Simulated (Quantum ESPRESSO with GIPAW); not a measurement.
# Reading a static ¹³C powder pattern: CO₂

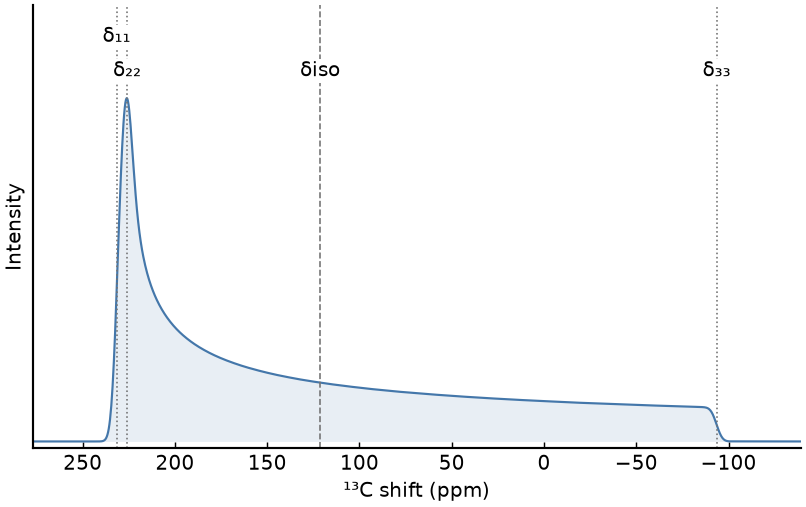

CO₂, tetragonal, space group P4₂/mnm (No. 136). GIPAW with LDA, as programmed for Quantum ESPRESSO, gave the shielding tensors, with the atoms as given. A straight line, fitted to 5 measured shifts of other solids with a scatter of 0.6 ppm, turns shielding into shift; the zero is tetramethylsilane. The plot shows what the C site would give in a powder that doesn't spin, from the shielding tensor alone; couplings to other nuclei are left out, and 5.9 ppm of broadening is added.

Each C atom has two O at 1.14 Å. The pattern begins at δ₁₁ = 231.7 ppm, peaks at δ₂₂ = 226.0 ppm and ends at δ₃₃ = −93.5 ppm: the shifts with the field along each of the tensor's own axes. The span is 325.2 ppm; the mean of the three, 121.4 ppm, is where the line stands under fast magic-angle spinning. A first run gave the cell a pressure of 24 GPa, so it stands for a compressed form.

Values given without a source come from calculations.

Measured cost of this study's runs, whether or not they are used above (LDA, CO2, 6 atoms, k-mesh 5×5×4, cutoff 55 Ry), all on 2 MPI ranks of Arm Neoverse V2, shared host:

| program | run | wall time |
| --- | --- | --- |
| Quantum ESPRESSO's pw.x | SCF | 33 s |
| Quantum ESPRESSO's gipaw.x | NMR shieldings | 2.3 min |

Each time is that of one step. Some steps read the files of earlier runs, which need not all be listed here.

[This study's Quantum ESPRESSO runs used a patched development version (8.0dev).]
